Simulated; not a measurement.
**Run report: Cu4O, geometry relaxation (part 3 of 5)**

Continued. System: Cu4O (slab, 15 atoms in the cell). Method: DFT PBE+D3(BJ), scalar-relativistic, plane waves, PAW, no spin polarisation; cutoff 420 eV, 4×4×1 k-mesh, Gaussian smearing of 0.1 eV. The structure derives from an entry of the Crystallography Open Database. The input holds or restrains some coordinates. It belongs to a series of runs on one base structure; here: 1 O3 a cell, upright, over a top Cu site.

Geometry of the input (Å; fractional positions):
```
5.0394  0.0000  0.0000
-2.5197  4.3642  0.0000
0.0000  0.0000  24.3621
Cu 0.3333  0.1667  0.3284
Cu 0.3333  0.6667  0.3284
Cu 0.8333  0.1667  0.3284
Cu 0.8333  0.6667  0.3284
Cu 0.6667  0.3333  0.4134
Cu 0.6667  0.8333  0.4134
Cu 0.1667  0.3333  0.4134
Cu 0.1667  0.8333  0.4134
Cu -0.0000  0.5000  0.4985
Cu 0.0000  0.0000  0.4985
Cu 0.5000  0.5000  0.4985
Cu 0.5000  0.0000  0.4985
O  -0.0026  0.4929  0.6925
O  -0.0560  0.3500  0.6430
O  -0.0000  0.5000  0.6003
```

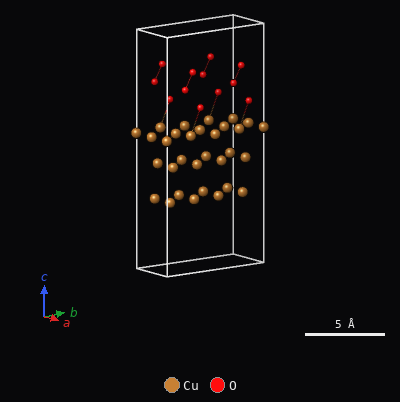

Figure 1. The geometry at step 6 of the log (ball-and-stick view of the 1 × 2 repeat of the cell, with the vacuum cut short, seen slightly off an axis).

**Output, continued**
```
  k-point 2: bands = ["-112.0717", "-112.0688", "-112.0326", "-112.0111", "-112.0107", "-111.9632", "-111.9203", "-111.7867", "-111.7727", "-111.7118", "-111.7115", "-111.5085", "-69.5485", "-69.5287", "-69.4883", "-69.4222", "-69.4206", "-69.4140", "-69.4123", "-69.4045", "-69.3944", "-69.3902", "-69.3800", "-69.3738", "-69.3667", "-69.3640", "-69.3518", "-69.3361", "-69.3226", "-69.3099", "-69.3038", "-69.2993", "-69.2579", "-69.2149", "-69.2039", "-69.1985", "-69.1846", "-69.1297", "-69.1273", "-69.1156", "-69.1146", "-69.0750", "-69.0741", "-69.0023", "-69.0019", "-68.9150", "-68.9054", "-68.8670", "-24.7179", "-17.6969", "-13.6430", "-6.9929", "-6.3099", "-6.2955", "-5.8886", "-5.8336", "-4.9405", "-4.7132", "-4.4677", "-4.2342", "-3.9444", "-3.8929", "-3.8044", "-3.6510", "-3.5976", "-3.5520", "-3.3989", "-3.2884", "-3.2691", "-3.1406", "-3.1135", "-3.0057", "-2.9289", "-2.8497", "-2.8308", "-2.7871", "-2.7601", "-2.7203", "-2.6874", "-2.5468", "-2.5114", "-2.4014", "-2.3421", "-2.3249", "-2.2759", "-2.2488", "-2.1996", "-2.1728", "-2.1459", "-2.1414", "-2.0961", "-2.0713", "-2.0049", "-1.9686", "-1.9534", "-1.7717", "-1.7564", "-1.7342", "-1.6483", "-1.6293", "-1.6122", "-1.5449", "-1.5244", "-1.4996", "-1.4650", "-1.4201", "-1.3531", "-1.3377", "-1.3007", "-1.2333", "-1.1687", "-1.0885", "-1.0232", "-0.9802", "-0.9697", "-0.9427", "-0.8821", "-0.8559", "-0.4678", "-0.3521", "0.2443", "0.5768", "0.6256", "0.8057", "0.9463", "1.5909", "1.7827", "2.2406", "2.8441", "4.0569", "4.6746", "4.9865", "6.1983", "7.1331", "7.2718", "7.6219", "7.8631", "8.1008", "8.1668", "8.2598", "8.4539", "8.5698", "8.6250", "8.8154", "9.1033", "9.4950", "9.6736", "9.7308"]
  k-point 9: bands = ["-112.0717", "-112.0688", "-112.0326", "-112.0112", "-112.0107", "-111.9632", "-111.9203", "-111.7867", "-111.7727", "-111.7118", "-111.7114", "-111.5085", "-69.5481", "-69.5293", "-69.4882", "-69.4222", "-69.4205", "-69.4139", "-69.4124", "-69.4044", "-69.3948", "-69.3900", "-69.3805", "-69.3735", "-69.3670", "-69.3636", "-69.3520", "-69.3361", "-69.3226", "-69.3099", "-69.3038", "-69.2992", "-69.2579", "-69.2148", "-69.2040", "-69.1983", "-69.1847", "-69.1300", "-69.1271", "-69.1158", "-69.1143", "-69.0750", "-69.0741", "-69.0023", "-69.0019", "-68.9150", "-68.9054", "-68.8670", "-24.7179", "-17.6969", "-13.6430", "-6.9929", "-6.3089", "-6.2965", "-5.8887", "-5.8334", "-4.9395", "-4.7130", "-4.4680", "-4.2344", "-3.9432", "-3.8932", "-3.8041", "-3.6512", "-3.5975", "-3.5513", "-3.3984", "-3.2891", "-3.2687", "-3.1410", "-3.1147", "-3.0060", "-2.9290", "-2.8498", "-2.8311", "-2.7877", "-2.7596", "-2.7198", "-2.6868", "-2.5483", "-2.5121", "-2.4022", "-2.3432", "-2.3258", "-2.2762", "-2.2493", "-2.1997", "-2.1722", "-2.1460", "-2.1409", "-2.0957", "-2.0714", "-2.0051", "-1.9689", "-1.9518", "-1.7718", "-1.7561", "-1.7346", "-1.6488", "-1.6293", "-1.6125", "-1.5449", "-1.5242", "-1.4991", "-1.4651", "-1.4202", "-1.3527", "-1.3378", "-1.2999", "-1.2327", "-1.1688", "-1.0884", "-1.0236", "-0.9797", "-0.9697", "-0.9426", "-0.8822", "-0.8551", "-0.4682", "-0.3522", "0.2448", "0.5769", "0.6257", "0.8057", "0.9463", "1.5908", "1.7840", "2.2399", "2.8444", "4.0567", "4.6759", "4.9874", "6.1983", "7.1335", "7.2716", "7.6212", "7.8611", "8.1011", "8.1668", "8.2597", "8.4537", "8.5698", "8.6248", "8.8147", "9.1033", "9.4947", "9.6737", "9.7307"]
--- Relaxed structure (28 steps of the walk, 28 accepted, 0 SCFs on fresh bases) ---
  F+E_penalty+E_count = -81198.79870427 eV   max|allowed force component| = 1.099e-2 eV/Å
  atoms:
    - { symbol: Cu, position: [0.3333333333, 0.16666666669999997, 0.3283785511] }
    - { symbol: Cu, position: [0.3333333332999999, 0.6666666666999999, 0.3283785511] }
    - { symbol: Cu, position: [0.8333333333000001, 0.16666666669999997, 0.3283785511] }
    - { symbol: Cu, position: [0.8333333332999999, 0.6666666666999999, 0.3283785511] }
    - { symbol: Cu, position: [0.6698003531254407, 0.33394474852775025, 0.4134753864876755] }
    - { symbol: Cu, position: [0.6698351469228683, 0.835194173539192, 0.4134565166144154] }
    - { symbol: Cu, position: [0.1630400515526005, 0.33126129709987473, 0.41522671534801864] }
    - { symbol: Cu, position: [0.16402489776865425, 0.8317696516870083, 0.4141280665522547] }
    - { symbol: Cu, position: [-0.004480585961991523, 0.4894078429201176, 0.5040914799660852] }
    - { symbol: Cu, position: [-0.00436280587223894, 0.005033407266983671, 0.5039909675356138] }
    - { symbol: Cu, position: [0.5074414085788055, 0.5031847990486595, 0.49490503829148275] }
    - { symbol: Cu, position: [0.5099511366239466, 0.004356117074884295, 0.49653115827040006] }
    - { symbol: O, position: [-0.2253386871356291, 0.1368619603832328, 0.6152940437077875] }
    - { symbol: O, position: [-0.002043003309228783, 0.24850951532445312, 0.5829075100809877] }
    - { symbol: O, position: [0.19367093404708255, 0.8465161115527472, 0.5478263284395047] }
```

**Trajectory as extended XYZ (Å, eV, eV/Å), 28 frames, from step=1 to step=28**
```
15
Lattice="5.0394 0.0000 0.0000 -2.5197 4.3642 0.0000 0.0000 0.0000 24.3621" Properties=species:S:1:pos:R:3:forces:R:3 step=1 energy=-81196.80537
Cu    1.2598    0.7274    8.0000    0.0033   0.0097   0.0648
Cu    0.0000    2.9095    8.0000    0.0172  -0.0044   0.0438
Cu    3.7795    0.7274    8.0000   -0.0047  -0.0080   0.0386
Cu    2.5197    2.9095    8.0000   -0.0184  -0.0092   0.0446
Cu    2.5197    1.4547   10.0718    0.0238  -0.0008   0.0455
Cu    1.2598    3.6369   10.0718    0.0004   0.0090   0.0441
Cu    0.0000    1.4547   10.0718   -0.0234  -0.0016   0.0443
Cu   -1.2598    3.6369   10.0718   -0.0033  -0.0205   0.0635
Cu   -1.2598    2.1821   12.1436    0.0137  -0.0685   0.1799
Cu    0.0000    0.0000   12.1436   -0.0016  -0.0071  -0.1279
Cu    1.2598    2.1821   12.1436    0.0022   0.0237  -0.0834
Cu    2.5197    0.0000   12.1436    0.0035  -0.0025  -0.1203
O    -1.2553    2.1513   16.8711    0.0604  -0.4030  -2.0473
O    -1.1641    1.5277   15.6659    0.2259  -1.5617   3.8608
O    -1.2598    2.1821   14.6236   -0.2991   2.0462  -2.0509
15
Lattice="5.0394 0.0000 0.0000 -2.5197 4.3642 0.0000 0.0000 0.0000 24.3621" Properties=species:S:1:pos:R:3:forces:R:3 step=2 energy=-81196.99859
Cu    1.2598    0.7274    8.0000    0.0032   0.0106   0.0695
Cu    0.0000    2.9095    8.0000    0.0175  -0.0072   0.0317
Cu    3.7795    0.7274    8.0000   -0.0030  -0.0052   0.0326
Cu    2.5197    2.9095    8.0000   -0.0177  -0.0112   0.0308
Cu    2.5209    1.4541   10.0685    0.0235   0.0038   0.0401
Cu    1.2603    3.6362   10.0673   -0.0001   0.0041   0.0320
Cu   -0.0002    1.4541   10.0684   -0.0231   0.0041   0.0394
Cu   -1.2594    3.6349   10.0688   -0.0023  -0.0248   0.0528
Cu   -1.2585    2.1802   12.1366    0.0124  -0.0920   0.3537
Cu    0.0012   -0.0013   12.1291   -0.0124   0.0025  -0.1100
Cu    1.2610    2.1822   12.1319   -0.0010   0.0170  -0.0779
Cu    2.5206   -0.0011   12.1296    0.0140   0.0025  -0.1029
O    -1.2601    2.2268   16.7427    0.0523  -0.5356  -1.5235
O    -1.1986    1.6029   15.5665    0.0985  -0.8495   2.8874
O    -1.2772    2.3219   14.5299   -0.1619   1.4810  -1.7529
15
Lattice="5.0394 0.0000 0.0000 -2.5197 4.3642 0.0000 0.0000 0.0000 24.3621" Properties=species:S:1:pos:R:3:forces:R:3 step=3 energy=-81197.24325
Cu    1.2598    0.7274    8.0000    0.0032   0.0083   0.0891
Cu    0.0000    2.9095    8.0000    0.0116  -0.0123   0.0192
Cu    3.7795    0.7274    8.0000   -0.0009   0.0026   0.0250
Cu    2.5197    2.9095    8.0000   -0.0103  -0.0152   0.0188
Cu    2.5238    1.4521   10.0696    0.0258   0.0135   0.0302
Cu    1.2610    3.6336   10.0638   -0.0007  -0.0056   0.0040
Cu   -0.0013    1.4521   10.0692   -0.0259   0.0150   0.0313
Cu   -1.2587    3.6292   10.0706    0.0010  -0.0327   0.0252
Cu   -1.2558    2.1720   12.1503    0.0006  -0.0715   0.5740
Cu    0.0029   -0.0064   12.1127   -0.0236   0.0108  -0.0588
Cu    1.2629    2.1798   12.1197   -0.0004   0.0011  -0.0534
Cu    2.5224   -0.0057   12.1142    0.0246   0.0078  -0.0589
O    -1.2640    2.2241   16.5799    0.0221  -0.3827  -0.3458
O    -1.2295    1.6343   15.4414    0.0112  -0.1986   1.1045
O    -1.2760    2.4696   14.4101   -0.0385   0.6651  -1.4015
15
Lattice="5.0394 0.0000 0.0000 -2.5197 4.3642 0.0000 0.0000 0.0000 24.3621" Properties=species:S:1:pos:R:3:forces:R:3 step=4 energy=-81197.46313
Cu    1.2598    0.7274    8.0000    0.0029   0.0061   0.1359
Cu    0.0000    2.9095    8.0000    0.0000  -0.0198   0.0248
Cu    3.7795    0.7274    8.0000   -0.0001   0.0129   0.0315
Cu    2.5197    2.9095    8.0000    0.0019  -0.0226   0.0252
Cu    2.5279    1.4512   10.0812    0.0298   0.0170   0.0334
Cu    1.2612    3.6308   10.0662   -0.0005  -0.0093  -0.0171
Cu   -0.0048    1.4513   10.0808   -0.0302   0.0186   0.0359
Cu   -1.2585    3.6215   10.0826    0.0023  -0.0354   0.0034
Cu   -1.2547    2.1617   12.2091   -0.0032  -0.0375   0.5242
Cu    0.0025   -0.0117   12.1101   -0.0253   0.0134  -0.0208
Cu    1.2637    2.1765   12.1196    0.0003  -0.0169  -0.0487
Cu    2.5241   -0.0109   12.1119    0.0260   0.0106  -0.0263
O    -1.2689    2.2040   16.4251    0.0005  -0.0256   0.1744
O    -1.2390    1.6504   15.3013    0.0146  -0.3824   0.1856
O    -1.2716    2.5641   14.2418   -0.0189   0.4640  -1.0630
15
Lattice="5.0394 0.0000 0.0000 -2.5197 4.3642 0.0000 0.0000 0.0000 24.3621" Properties=species:S:1:pos:R:3:forces:R:3 step=5 energy=-81197.57461
Cu    1.2598    0.7274    8.0000    0.0023   0.0079   0.1710
Cu    0.0000    2.9095    8.0000   -0.0172  -0.0311   0.0272
Cu    3.7795    0.7274    8.0000    0.0007   0.0249   0.0255
Cu    2.5197    2.9095    8.0000    0.0198  -0.0335   0.0275
Cu    2.5343    1.4524   10.0972    0.0074  -0.0013   0.0288
Cu    1.2613    3.6281   10.0667    0.0008  -0.0040  -0.0109
Cu   -0.0111    1.4526   10.0973   -0.0081  -0.0017   0.0336
Cu   -1.2583    3.6129   10.0958    0.0007  -0.0012  -0.0080
Cu   -1.2548    2.1524   12.3003    0.0110  -0.2670  -0.7788
Cu   -0.0002   -0.0150   12.1122   -0.0091   0.0082   0.0134
Cu    1.2639    2.1719   12.1182   -0.0025  -0.0293  -0.0278
Cu    2.5273   -0.0145   12.1132    0.0090   0.0046   0.0088
O    -1.2690    2.1964   16.3228    0.0175  -0.3586  -0.7412
O    -1.2421    1.6431   15.1946   -0.0076   0.0990   0.9342
O    -1.2746    2.6367   14.0616   -0.0244   0.5782   0.2930
15
Lattice="5.0394 0.0000 0.0000 -2.5197 4.3642 0.0000 0.0000 0.0000 24.3621" Properties=species:S:1:pos:R:3:forces:R:3 step=6 energy=-81197.65907
Cu    1.2598    0.7274    8.0000    0.0004   0.0058   0.0884
Cu    0.0000    2.9095    8.0000   -0.0220  -0.0260  -0.0597
Cu    3.7795    0.7274    8.0000    0.0019   0.0194  -0.0703
Cu    2.5197    2.9095    8.0000    0.0256  -0.0257  -0.0591
Cu    2.5351    1.4504   10.0797   -0.0299  -0.0184  -0.0094
Cu    1.2618    3.6259   10.0495    0.0007  -0.0040   0.0036
Cu   -0.0114    1.4506   10.0803    0.0306  -0.0190  -0.0088
Cu   -1.2578    3.6119   10.0759    0.0012   0.0469  -0.0769
Cu   -1.2539    2.1545   12.2045   -0.0045  -0.1008  -0.0156
Cu   -0.0018   -0.0155   12.0843    0.0008  -0.0101   0.1626
Cu    1.2644    2.1672   12.0844    0.0024  -0.0302   0.0678
Cu    2.5303   -0.0152   12.0843    0.0005  -0.0056   0.1484
O    -1.3262    2.3135   16.2393   -0.0032  -0.0320   0.1106
O    -1.2899    1.7763   15.1301   -0.0040  -0.0290   0.1083
O    -1.2676    2.8150   13.9712   -0.0009   0.2282  -0.3924
15
Lattice="5.0394 0.0000 0.0000 -2.5197 4.3642 0.0000 0.0000 0.0000 24.3621" Properties=species:S:1:pos:R:3:forces:R:3 step=7 energy=-81197.75110
Cu    1.2598    0.7274    8.0000   -0.0002   0.0047   0.0605
Cu    0.0000    2.9095    8.0000   -0.0267  -0.0262  -0.0541
Cu    3.7795    0.7274    8.0000    0.0028   0.0102  -0.0788
Cu    2.5197    2.9095    8.0000    0.0310  -0.0250  -0.0547
Cu    2.5339    1.4404   10.0833   -0.0393  -0.0311  -0.0093
Cu    1.2622    3.6176   10.0551    0.0007   0.0014   0.0487
Cu   -0.0097    1.4403   10.0846    0.0406  -0.0333  -0.0081
Cu   -1.2576    3.6079   10.0725   -0.0006   0.0576  -0.0648
Cu   -1.2542    2.1301   12.1764    0.0025  -0.0887  -0.0387
Cu   -0.0021   -0.0319   12.1060    0.0470  -0.0733   0.2229
Cu    1.2646    2.1474   12.0905    0.0009  -0.0258   0.0509
Cu    2.5313   -0.0314   12.1033   -0.0434  -0.0676   0.2077
O    -1.3524    2.3914   16.1873   -0.0211   0.1763   0.4082
O    -1.3020    1.8725   15.0850    0.0110  -0.2271  -0.1230
O    -1.2709    2.9694   13.8523   -0.0051   0.3496  -0.5691
15
Lattice="5.0394 0.0000 0.0000 -2.5197 4.3642 0.0000 0.0000 0.0000 24.3621" Properties=species:S:1:pos:R:3:forces:R:3 step=8 energy=-81197.91060
Cu    1.2598    0.7274    8.0000   -0.0004  -0.0015   0.0318
Cu    0.0000    2.9095    8.0000   -0.0352  -0.0274  -0.0411
Cu    3.7795    0.7274    8.0000    0.0034   0.0029  -0.0887
Cu    2.5197    2.9095    8.0000    0.0406  -0.0256  -0.0426
Cu    2.5332    1.4302   10.0872   -0.0508  -0.0527  -0.0158
Cu    1.2627    3.6102   10.0626    0.0003   0.0112   0.0698
Cu   -0.0082    1.4299   10.0891    0.0528  -0.0559  -0.0149
Cu   -1.2573    3.6030   10.0715   -0.0010   0.0656  -0.0799
Cu   -1.2534    2.1059   12.1577    0.0058  -0.1951  -0.1656
Cu   -0.0001   -0.0509   12.1266    0.1103  -0.1336   0.3621
Cu    1.2652    2.1288   12.0927    0.0021  -0.0289   0.0471
Cu    2.5305   -0.0501   12.1219   -0.1044  -0.1253   0.3425
O    -1.3739    2.4546   16.1460   -0.0252   0.1339   0.3545
O    -1.3133    1.9419   15.0456    0.0129  -0.1141  -0.0470
O    -1.2721    3.1153   13.7167   -0.0110   0.5469  -0.7122
15
Lattice="5.0394 0.0000 0.0000 -2.5197 4.3642 0.0000 0.0000 0.0000 24.3621" Properties=species:S:1:pos:R:3:forces:R:3 step=9 energy=-81198.13744
Cu    1.2598    0.7274    8.0000   -0.0001  -0.0084   0.0079
Cu    0.0000    2.9095    8.0000   -0.0420  -0.0320  -0.0221
Cu    3.7795    0.7274    8.0000    0.0036  -0.0004  -0.0892
Cu    2.5197    2.9095    8.0000    0.0481  -0.0303  -0.0235
Cu    2.5322    1.4203   10.0910   -0.0617  -0.0753  -0.0325
Cu    1.2629    3.6042   10.0710   -0.0002   0.0265   0.0859
Cu   -0.0066    1.4198   10.0933    0.0639  -0.0792  -0.0321
Cu   -1.2570    3.5980   10.0716   -0.0010   0.0637  -0.1022
Cu   -1.2526    2.0811   12.1448    0.0074  -0.3328  -0.2483
Cu    0.0035   -0.0687   12.1496    0.1527  -0.1652   0.4689
Cu    1.2658    2.1126   12.0945    0.0030  -0.0231   0.0271
Cu    2.5279   -0.0678   12.1433   -0.1549  -0.1650   0.4594
O    -1.3892    2.4915   16.1173   -0.0438   0.2064   0.5610
O    -1.3214    1.9910   15.0176    0.0315  -0.1756  -0.2553
O    -1.2724    3.2522   13.5778   -0.0069   0.7911  -0.8040
15
Lattice="5.0394 0.0000 0.0000 -2.5197 4.3642 0.0000 0.0000 0.0000 24.3621" Properties=species:S:1:pos:R:3:forces:R:3 step=10 energy=-81198.36627
Cu    1.2598    0.7274    8.0000    0.0068  -0.0226  -0.0142
Cu    0.0000    2.9095    8.0000   -0.0458  -0.0318   0.0057
Cu    3.7795    0.7274    8.0000    0.0038  -0.0131  -0.0889
Cu    2.5197    2.9095    8.0000    0.0475  -0.0299  -0.0127
Cu    2.5303    1.4131   10.0914   -0.0673  -0.0579  -0.0353
Cu    1.2625    3.6032   10.0792    0.0062   0.0371   0.0701
Cu   -0.0054    1.4134   10.0927    0.0597  -0.0654  -0.0447
Cu   -1.2568    3.5957   10.0721   -0.0008   0.0391  -0.0957
Cu   -1.2558    2.0640   12.1408   -0.0389  -0.0408  -0.0001
Cu   -0.0040   -0.0655   12.1661    0.1453  -0.1417   0.3594
Cu    1.2652    2.1099   12.0899    0.0028  -0.0043   0.0069
Cu    2.5348   -0.0662   12.1653   -0.1354  -0.1483   0.3810
O    -1.5383    2.6165   16.0708   -0.0582  -0.0585  -0.0790
O    -1.2117    2.1493   14.9906    0.0849  -0.0148   0.4086
O    -1.2513    3.4174   13.4750   -0.0108   0.5531  -0.8604
15
Lattice="5.0394 0.0000 0.0000 -2.5197 4.3642 0.0000 0.0000 0.0000 24.3621" Properties=species:S:1:pos:R:3:forces:R:3 step=11 energy=-81198.47476
Cu    1.2598    0.7274    8.0000    0.0114  -0.0290   0.0037
Cu    0.0000    2.9095    8.0000   -0.0460  -0.0337   0.0315
Cu    3.7795    0.7274    8.0000    0.0007  -0.0232  -0.0694
Cu    2.5197    2.9095    8.0000    0.0461  -0.0371   0.0150
Cu    2.5297    1.4068   10.0970   -0.0618  -0.0355  -0.0673
Cu    1.2623    3.6012   10.0864    0.0120   0.0465   0.0378
Cu   -0.0063    1.4073   10.0977    0.0511  -0.0438  -0.0705
Cu   -1.2570    3.5896   10.0755   -0.0036   0.0122  -0.1397
Cu   -1.2591    2.0490   12.1660   -0.0497  -0.1220  -0.0623
Cu   -0.0061   -0.0711   12.1800   -0.3888   0.1576  -0.1038
Cu    1.2643    2.1036   12.0863    0.0029   0.0224  -0.0169
Cu    2.5364   -0.0728   12.1824    0.4933   0.2098  -0.1845
O    -1.6222    2.6155   16.0208   -0.0517  -0.1373  -0.1464
O    -1.1422    2.1819   14.9814    0.0822   0.0540   0.3616
O    -1.2422    3.5510   13.3340   -0.0990  -0.0401   0.4131
```

The PBE+D3(BJ) relaxation behind this (15 atoms in its input) took 20 min of wall time on 4 threads of Arm Neoverse V1, with a peak memory of 2 GiB. Command: `dft run input.yaml --threads 4 --pin off --max-ram 10240MiB --backend cpu --events-out ev --progress --plain --runs-dir out`. The host was shared, and the program was a development build.
